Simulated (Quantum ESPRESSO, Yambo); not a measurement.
# AgBr (Fm-3m): Bethe-Salpeter spectra with Yambo, part 3 of 3

Aim: the absorption spectrum of AgBr (Fm-3m) with electron-hole interaction, and what each part of the kernel does.

Quantum ESPRESSO 7.5 and Yambo 5.3.0; PBE and many-body steps on it, plane waves. Known limits of the many-body steps: not at the basis limit; d shell near the gap, gap tends to lie low; no spin-orbit coupling; coarse k mesh; bindings not settled in the k mesh.

So far. Step 10 (Finite momentum (q 3)): The lowest state lies at 1.443 eV.

The database entry behind the starting cell differs from later determinations by our own check (about 0.6 % short of the room-temperature cell), so it need not match the best structure at ambient conditions.

## 11. RPA with local fields (no direct term)

Level of this step: Bethe-Salpeter equation on PBE with a scissors shift, plane waves, norm-conserving pseudopotentials (Yambo).

bse9.in reads:

```
optics
bss
bse
em1s
dipoles
rim_cut
RandQpts= 1000000
RandGvec= 1 RL
Chimod= "HARTREE"
BSKmod= "HARTREE"
BSEmod= "resonant"
BSSmod= "h"
BSENGexx= 30 Ry
BSENGBlk= 6 Ry
% BSEQptR
 1 | 1 |
%
% BSEBands
 6 | 18 |
%
% BEnRange
 0 | 9 | eV
%
% BDmRange
 0.1 | 0.1 | eV
%
BEnSteps= 181
% BLongDir
 1 | 0 | 0 |
%
% BndsRnXs
 1 | 62 |
%
NGsBlkXs= 6 Ry
% LongDrXs
 1 | 1 | 1 |
%
% KfnQP_E
 1.14 | 1.0 | 1.0 |
%
BSHayTrs= -0.02
```

Run with:

```console
$ OMP_NUM_THREADS=1 mpirun -n 4 yambo -F bse9.in -J bse9,bse3_W -C bse9 > bse9.log
```

The program printed:

```text
 Yambo, version 5.3.0

 [02] CORE Variables Setup
 =========================

  [... cell, symmetries and grids as in the set-up ...]

  [02.05] Energies & Occupations
  ==============================

  [X] === General ===
  [X] Electronic Temperature                        :  0.000000  0.000000 [eV K]
  [X] Bosonic    Temperature                        :  0.000000  0.000000 [eV K]
  [X] Finite Temperature mode                       : no
  [X] El. density                                   :  0.54983E+24 [cm-3]
[...]
[08.02] BSE solver(s) @q1
  =========================

  [08.03] Haydock Solver in the optics basis @q1 using the hermitian scheme
  =========================================================================

  Accuracy (requested)      : -0.020000 [o/o]

  [WARNING] [EPS_extend] Possible inaccuracy in the EPS prolungation

  [WARNING] [EPS_extend] Possible inaccuracy in the EPS prolungation

  [WARNING] [EPS_extend] Possible inaccuracy in the EPS prolungation

[...]
[WARNING] [EPS_extend] Possible inaccuracy in the EPS prolungation

  [WARNING] [EPS_extend] Possible inaccuracy in the EPS prolungation
  Iterations                :  120

 [11] Game Over & Game summary
```

Numbers from this step:

- transitions in the window: 2560
- direct gap of the transition levels: 3.744 eV

The ε₂ has structure finer than the step of the table below, so its rows give means over 0.5 eV, whole bins alone (the curve runs from 0 to 9 eV). Peaks (eV: height): BSE 3.75: 7.49, 4.85: 21.0, 5.65: 22.4, 6.45: 11.3, 7.95: 5.74, 8.85: 6.74; no electron-hole interaction 3.75: 7.73, 4.80: 21.5, 5.65: 24.8, 6.40: 11.2, 7.90: 7.34, 8.80: 7.95.

Field along x; broadening 0.1 eV; transition window only. Limits: finite bands, cutoff and mesh; d shell near the gap, gap tends to lie low; no spin-orbit coupling; coarse k mesh. ε₂ against photon energy; means over each step:

| photon energy (eV) | BSE | no electron-hole interaction |
| --- | --- | --- |
| 0.5 | 0.0437 | 0.0461 |
| 1.0 | 0.0543 | 0.0574 |
| 1.5 | 0.0702 | 0.0742 |
| 2.0 | 0.0959 | 0.102 |
| 2.5 | 0.145 | 0.154 |
| 3.0 | 0.283 | 0.301 |
| 3.5 | 2.16 | 2.37 |
| 4.0 | 2.55 | 2.53 |
| 4.5 | 3.97 | 4.76 |
| 5.0 | 10.5 | 9.90 |
| 5.5 | 10.6 | 12.6 |
| 6.0 | 8.76 | 8.59 |
| 6.5 | 7.03 | 7.04 |
| 7.0 | 2.23 | 2.51 |
| 7.5 | 2.10 | 2.38 |
| 8.0 | 3.63 | 4.62 |
| 8.5 | 3.58 | 4.50 |

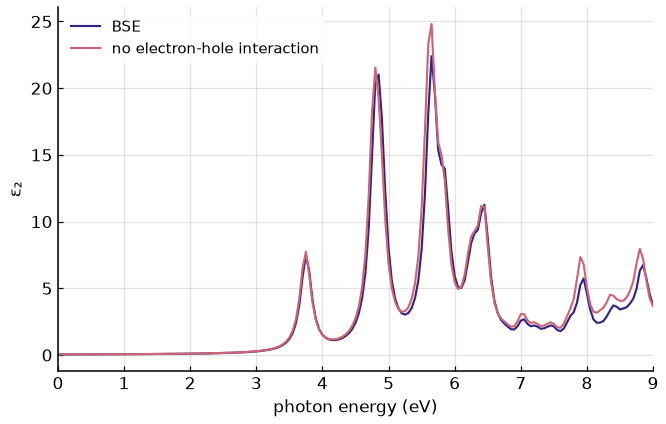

ε₂ against photon energy.

The program warns that the window of bands cuts a degenerate level, which breaks the symmetry of states and spectrum.

## 12. Negative scissors

bse10.in reads:

```
optics
bss
bse
em1s
dipoles
rim_cut
RandQpts= 1000000
RandGvec= 1 RL
Chimod= "HARTREE"
BSKmod= "SEX"
BSEmod= "resonant"
BSSmod= "d"
BSENGexx= 30 Ry
BSENGBlk= 6 Ry
% BSEQptR
 1 | 1 |
%
% BSEBands
 11 | 18 |
%
% BEnRange
 0 | 7 | eV
%
% BDmRange
 0.1 | 0.1 | eV
%
BEnSteps= 141
% BLongDir
 1 | 0 | 0 |
%
% BndsRnXs
 1 | 62 |
%
NGsBlkXs= 6 Ry
% LongDrXs
 1 | 1 | 1 |
%
% KfnQP_E
 -3.0 | 1.0 | 1.0 |
%
WRbsWF
```

Run with:

```console
$ OMP_NUM_THREADS=1 mpirun -n 4 yambo -F bse10.in -J bse10,bse3_W -C bse10 > bse10.log
```

The program printed:

```text
 Yambo, version 5.3.0

 [02] CORE Variables Setup
 =========================

  [... cell, symmetries and grids as in the set-up ...]

  [02.05] Energies & Occupations
  ==============================

  [X] === General ===
  [X] Electronic Temperature                        :  0.000000  0.000000 [eV K]
  [X] Bosonic    Temperature                        :  0.000000  0.000000 [eV K]
  [X] Finite Temperature mode                       : no
  [X] El. density                                   :  0.54983E+24 [cm-3]
  [X] Fermi Level                                   :  8.244730 [eV]

  [X] === Gaps and Widths ===
  [X] Conduction Band Min                           :  0.672137 [eV]
  [X] Valence Band Max                              :  0.000000 [eV]
  [X] Filled Bands                                  :  13
  [X] Empty Bands                                   :   14  120
  [X] Direct Gap                                    :  2.604052 [eV]
  [X] Direct Gap localized at k                     :  1
  [X] Indirect Gap                                  :  0.672137 [eV]
  [X] Indirect Gap between kpts                     :  3  1
  [X] Last valence band width                       :  2.284236 [eV]
  [X] 1st conduction band width                     :  4.310377 [eV]

 [03] Transferred momenta grid and indexing
 ==========================================

 IBZ Q-points                                      :   8
 BZ  Q-points                                      :   64

 K/Q-points units:
 rlu = crystal or reduced units; cc = cartesian coordinates; iku = interal k-units

 Q [1]          [rlu]:  0.000000  0.000000  0.000000
 Q [2]          [rlu]:  0.11377E-17  0.11377E-17  0.25000
 Q [3]          [rlu]: -0.22755E-17 -0.22755E-17 -0.50000
[...]
[K+QP] Finite Temperature mode                    : no
  [K+QP] El. density                                :  0.54983E+24 [cm-3]
  [K+QP] Fermi Level                                : -0.099314 [eV]

  [K+QP] === Gaps and Widths ===
  [K+QP] Conduction Band Min                        : -0.099314 [eV]
  [K+QP] Valence Band Max                           : -0.099314 [eV]
  [K+QP] Filled Bands                               :  11
  [K+QP] Metallic Bands                             :  12  14
  [K+QP] Empty Bands                                :   15  120

  [K+QP] === Metallic Characters ===
  [K+QP] N of el / N of met el                      :  26.00000   4.16557
  [K+QP] Average metallic occ.                      :  0.347130

  [WARNING] [K+QP] Metallic system

  Eqp @ K [1]
  -90.04711 -53.56849 -53.56849 -53.56849 -14.98440  -2.69742  -2.69742  -2.69742
  -2.696767 -2.696767 -1.832601 -1.832601 -1.832601 -2.228549  7.026314  7.026314
    7.02631   8.27909   8.90811   8.90811   8.90811  10.12404  10.12404  14.60147
[...]
Eqp @ K [2]
[...]
Eqp @ K [3]
[...]
Eqp @ K [4]
[...]
Eqp @ K [5]
[...]
[... 2 further k-points ...]
  Eqp @ K [8]
[...]
4.78122   9.95841   9.95841  12.01356  12.98568  16.16669  16.16669  16.21575
   17.06794  19.10417  19.10417  19.54594  20.31023  23.24769  24.86508  24.86508

 [06] Dipoles
 ============

  [06.01] Setup: observables and procedures
  =========================================

  [WARNING] [r,Vnl^pseudo] included in position and velocity dipoles.

  [WARNING] In case H contains other non local terms, these are neglected

 [07] Static Dielectric Matrix
 =============================

    [08.01.05.02] Main kernel loop
    ==============================

    [08.01.05.03] Wave-Function Phases
    ==================================

    [BSE] WF phases found       :  53.32031 [o/o]

   [08.01.06] BSE solver(s) @q1
   ============================

   [08.01.07] Diago Solver @q1
   ===========================

 [11] Game Over & Game summary
```

The run ended normally, though the input holds a fault or crude settings.

The fault put into this input: negative scissors.

## 13. Empty states on the mesh, 6×6×6 mesh, 40 bands

This step: Quantum ESPRESSO 7.5; DFT, PBE, plane waves, norm-conserving pseudopotentials.

pw.in reads:

```
&control
  calculation = 'nscf'
  prefix = 'x'
  outdir = 'o'
  pseudo_dir = 'pseudo'
/
&system
  ibrav = 0
  nat = 2
  ntyp = 2
  ecutwfc = 74.0
  nbnd = 40
  force_symmorphic = .true.
/
&electrons
  conv_thr = 1e-9
  electron_maxstep = 80
  diago_full_acc = .true.
  diago_thr_init = 5e-6
/
ATOMIC_SPECIES
  Ag 107.87 Ag.upf
  Br 79.904 Br.upf
CELL_PARAMETERS angstrom
  -0.0000000000 2.8701500000 2.8701500000
  2.8701500000 0.0000000000 2.8701500000
  2.8701500000 2.8701500000 0.0000000000
ATOMIC_POSITIONS crystal
  Ag 0.0000000000 0.0000000000 0.0000000000
  Br 0.5000000000 0.5000000000 0.5000000000
K_POINTS automatic
  6 6 6 0 0 0
```

Run with:

```console
$ OMP_NUM_THREADS=1 mpirun -n 4 pw.x -nk 4 -in pw.in > pw.out
```

The program printed:

```text
[banner, memory and clock lines left out]
Program PWSCF v.7.5 starts

     Atomic positions and unit cell read from directory:
     o/x.save/

     Message from routine setup:
     using ibrav=0 with symmetry is DISCOURAGED, use correct ibrav instead

     G-vector sticks info

     bravais-lattice index     =            0
     lattice parameter (alat)  =       7.6704  a.u.
     unit-cell volume          =     319.1100 (a.u.)^3
     number of atoms/cell      =            2
     number of atomic types    =            2
     number of electrons       =        26.00
[...]
18.1717  19.4245  20.0535  20.0535  20.0535  21.2695  21.2695  25.7469
[...]
k = 0.1179 0.1179-0.1179 (  3443 PWs)   bands (ev):

[...]
k = 0.2357 0.2357-0.2357 (  3428 PWs)   bands (ev):

[...]
27.5470  27.5470  32.5649  35.2656  35.2656  36.2929  36.2929  36.5239
    37.3507  38.0605  38.2814  38.2814  41.7657  43.6300  43.6300  44.3741

          k =-0.3536-0.3536 0.3536 (  3426 PWs)   bands (ev):

     [... further k-points ...]

     highest occupied, lowest unoccupied level (ev):     8.2447    8.9169

     XML data file, pseudopotentials, collected wavefunctions
```

Wall time 4.8 s (4 MPI ranks); peak memory 0.24 GiB; 19 s of CPU time.

This step gave:

```yaml
gap: 0.6721 eV
k_of_the_valence_top: 0, 0, -0.5
k_of_the_conduction_bottom: 0, 0, 0
least_direct_gap: 2.604 eV
k_points_computed: 16
lowest_point_of_the_top_converged_band_above_the_valence_top: 34.10 eV
```

On this mesh the gap is 0.672 eV.

## 14. Conversion and set-up

This step: Yambo 5.3.0; conversion and set-up on PBE, plane waves, norm-conserving pseudopotentials.

Run with:

```console
$ (cd o/x.save; p2y > p2y.log; mv SAVE ../..); yambo > setup.log
```

The program printed:

```text
 Yambo, version 5.3.0

 [02] CORE Variables Setup
 =========================

  [02.01] Unit cells
  ==================

  Cell kind             :  FCC
  Atoms in the cell     :  Ag  Br
  number of Ag atoms    :  1
  number of Br atoms    :  1

  List of atomic masses
  Mass of Ag    :  107.8700
  Mass of Br    :  79.90400

  List of atomic coordinates    : [cc]
  Ag1       :  0.000000  0.000000  0.000000  order 1
  Br1       :  5.423797  5.423797  5.423797  order 2

  Alat factors          :  5.423797  5.423797  5.423797 [a.u.]
  Direct lattice volume :  319.1100 [a.u.]
[...]
Q [ 1]         [rlu]:  0.000000  0.000000  0.000000
 Q [ 2]         [rlu]: -0.43032E-17 -0.43032E-17  0.16667
 Q [ 3]         [rlu]: -0.86065E-17 -0.86065E-17  0.33333
[...]
Q [ 8]         [rlu]:  0.45643E-16  0.16667     -0.33333
 Q [ 9]         [rlu]:  0.86065E-17  0.16667     -0.16667
 Q [10]         [rlu]: -0.14679E-17  0.33333      0.33333
     [... 4 further rows ...]
 Q [15]         [rlu]:  0.166667  0.333333 -0.333333
 Q [16]         [rlu]:  0.166667 -0.500000 -0.333333

  [03.01] X indexes
  =================

   [03.01.01] Sigma indexes
   ========================

 [06] Game Over & Game summary
```

## 15. k mesh (6×6×6)

This step: Bethe-Salpeter equation on PBE with a scissors shift, plane waves, norm-conserving pseudopotentials.

bse12.in reads:

```
optics
bss
bse
em1s
dipoles
rim_cut
RandQpts= 1000000
RandGvec= 1 RL
Chimod= "HARTREE"
BSKmod= "SEX"
BSEmod= "resonant"
BSSmod= "h"
BSENGexx= 30 Ry
BSENGBlk= 4 Ry
% BSEQptR
 1 | 1 |
%
% BSEBands
 11 | 18 |
%
% BEnRange
 0 | 7 | eV
%
% BDmRange
 0.1 | 0.1 | eV
%
BEnSteps= 141
% BLongDir
 1 | 0 | 0 |
%
% BndsRnXs
 1 | 40 |
%
NGsBlkXs= 4 Ry
% LongDrXs
 1 | 1 | 1 |
%
% KfnQP_E
 1.14 | 1.0 | 1.0 |
%
BSHayTrs= -0.02
```

Run with:

```console
$ OMP_NUM_THREADS=1 mpirun -n 4 yambo -F bse12.in -J bse12 -C bse12 > bse12.log
```

The program printed:

```text
 Yambo, version 5.3.0

 [02] CORE Variables Setup
 =========================

  [... cell, symmetries and grids as in the set-up ...]

  [02.05] Energies & Occupations
  ==============================

  [X] === General ===
  [X] Electronic Temperature                        :  0.000000  0.000000 [eV K]
  [X] Bosonic    Temperature                        :  0.000000  0.000000 [eV K]
  [X] Finite Temperature mode                       : no
  [X] El. density                                   :  0.54983E+24 [cm-3]
[...]
[08.01.06] BSE solver(s) @q1
   ============================

   [08.01.07] Haydock Solver in the optics basis @q1 using the hermitian scheme
   ============================================================================

   Accuracy (requested)      : -0.020000 [o/o]

   [WARNING] [EPS_extend] Possible inaccuracy in the EPS prolungation

   [WARNING] [EPS_extend] Possible inaccuracy in the EPS prolungation

   [WARNING] [EPS_extend] Possible inaccuracy in the EPS prolungation

   [WARNING] [EPS_extend] Possible inaccuracy in the EPS prolungation

   [WARNING] [EPS_extend] Possible inaccuracy in the EPS prolungation
   Iterations                :   54

 [11] Game Over & Game summary
```

This step gave:

```yaml
transitions_in_the_window: 3240
direct_gap_of_the_transition_levels: 3.744 eV
```

The window of bands is narrower than in the first exciton run, so this row is not like for like with it.

The program warns that the window of bands cuts a degenerate level, which breaks the symmetry of states and spectrum.

## 16. The runs together

| run | mesh | transitions | broadening (eV) | direct gap (eV) | lowest state (eV) | binding (eV) | mesh cell's term (eV) | tallest peak (eV) | height |
| --- | --- | --- | --- | --- | --- | --- | --- | --- | --- |
| excitons | 4×4×4 | 2560 | 0.1 | 3.744 | 3.376 | 0.368 | 0.418 | 4.30 | 33.7 |
| levels from G0W0 | 4×4×4 | 2560 | 0.1 | 3.744 | 3.375 | 0.369 | 0.418 | 5.30 | 32.8 |
| triplet (no exchange term) | 4×4×4 | 2560 | 0.1 | 3.744 | 3.356 | 0.388 | 0.418 | - | - |
| beyond Tamm-Dancoff | 4×4×4 | 2048 | 0.1 | 3.744 | 3.375 | 0.369 | 0.418 | 4.30 | 32.9 |
| finite momentum (q 2) | 4×4×4 | 960 | 0.1 | - | 2.212 | - | - | 5.70 | 10.3 |
| finite momentum (q 3) | 4×4×4 | 960 | 0.1 | - | 1.443 | - | - | 6.35 | 1.83 |
| RPA with local fields (no direct term) | 4×4×4 | 2560 | 0.1 | 3.744 | - | - | - | 5.65 | 22.4 |
| k mesh (6×6×6) | 6×6×6 | 3240 | 0.1 | 3.744 | - | - | - | 5.00 | 17.5 |

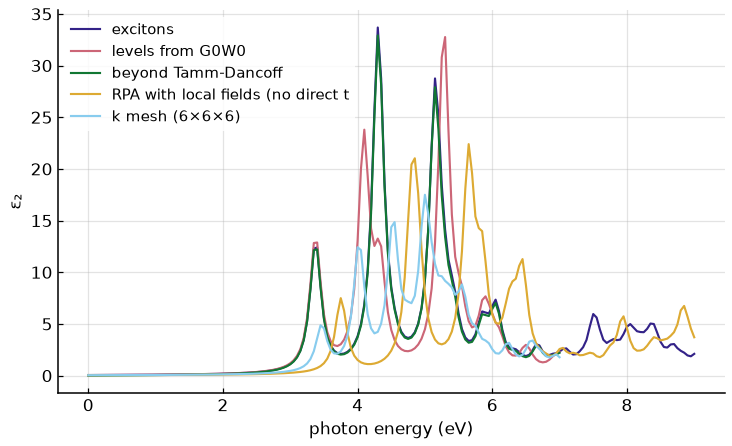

The spectra of the runs.

## 17. What came out

```json
{
  "excitons": "lowest state 3.376 eV (not settled in the k mesh)",
  "levels from G0W0": "lowest state 3.375 eV (not settled in the k mesh)",
  "triplet (no exchange term)": "lowest state 3.356 eV (not settled in the k mesh)",
  "beyond Tamm-Dancoff": "lowest state 3.375 eV (not settled in the k mesh)",
  "finite momentum (q 2)": "lowest state 2.212 eV (not settled in the k mesh)",
  "finite momentum (q 3)": "lowest state 1.443 eV (not settled in the k mesh)",
  "RPA with local fields (no direct term)": "tallest peak 5.7 eV",
  "k mesh (6×6×6)": "tallest peak 5.0 eV"
}
```

In words: On the 4×4×4 mesh the lowest exciton lies at 3.376 eV, 0.368 eV below the direct gap; one cell of the mesh carries a screened Coulomb term of 0.42 eV, so this binding is not shown settled. Levels from G0W0, against «excitons (4×4×4)»: the lowest state stays within 0.01 eV (keys changed: BEnSteps, KfnQP_E and BEnRange). Triplet (no exchange term), against «excitons (4×4×4)»: the lowest state moves by −0.019 eV (keys changed: BSENGexx, BEnSteps and BEnRange). Triplets are dark. Beyond Tamm-Dancoff, against «excitons (4×4×4)»: the lowest state stays within 0.01 eV (keys changed: BSEBands, BSEmod, BEnSteps, BEnRange and the band window). Finite momentum (q 2), against «excitons (4×4×4)»: the lowest state moves by −1.163 eV (keys changed: BSEBands, BSEQptR, BEnSteps, BEnRange and the band window). Finite momentum (q 3), against «excitons (4×4×4)»: the lowest state moves by −1.933 eV (keys changed: BSEBands, BSEQptR, BEnSteps, BEnRange and the band window). RPA with local fields (no direct term), against «excitons (4×4×4)»: the tallest peak goes from 4.30 eV to 5.65 eV (keys changed: BSKmod, BSSmod and BSHayTrs). k mesh (6×6×6), against «excitons (4×4×4)»: the tallest peak goes from 4.30 eV to 5.00 eV (keys changed: BndsRnXs, NGsBlkXs, BSEBands, BSENGBlk, BSSmod, BEnSteps, BSHayTrs, BEnRange, the mesh and the band window). A rigid shift treats all transitions alike. In the G0W0 table the openings from the upper filled bands to the empty bands at the same k run from +0.78 to +1.73 eV (median +1.25), where the shift is +1.14 eV, so peaks stand off by such differences. Lines within a few meV of each other can be one level split by numerical noise, or distinct levels. Screening is static and electronic alone, and only transitions inside the band window count. The 4×4×4 mesh is coarse for this cell, which bears on the long-range parts of exchange and screening. A d shell, filled or nearly so, lies near the gap. One-shot GW converges very slowly in bands there, not always from below, and on a semilocal start the gap tends to come out low; starts rich in exact exchange can overshoot instead. The many-body steps are scalar-relativistic: spin-orbit coupling is not in them.

[Paths, hosts, dates, memory and timing lines, banners, echoed tables and standing remarks are left out of the program output.]

[Logs are printed without paths, hosts, clocks, repeated set-up lines and the standing remarks that a program may print on its own settings, such as how far it seeks lower states.]

[Runs of the session that timed out or met a known fault of the program may be left out.]

[Hosts, paths, dates, database ids (printed as entryN), source tags and the programs' standing remarks are cut or masked in the printed files.]
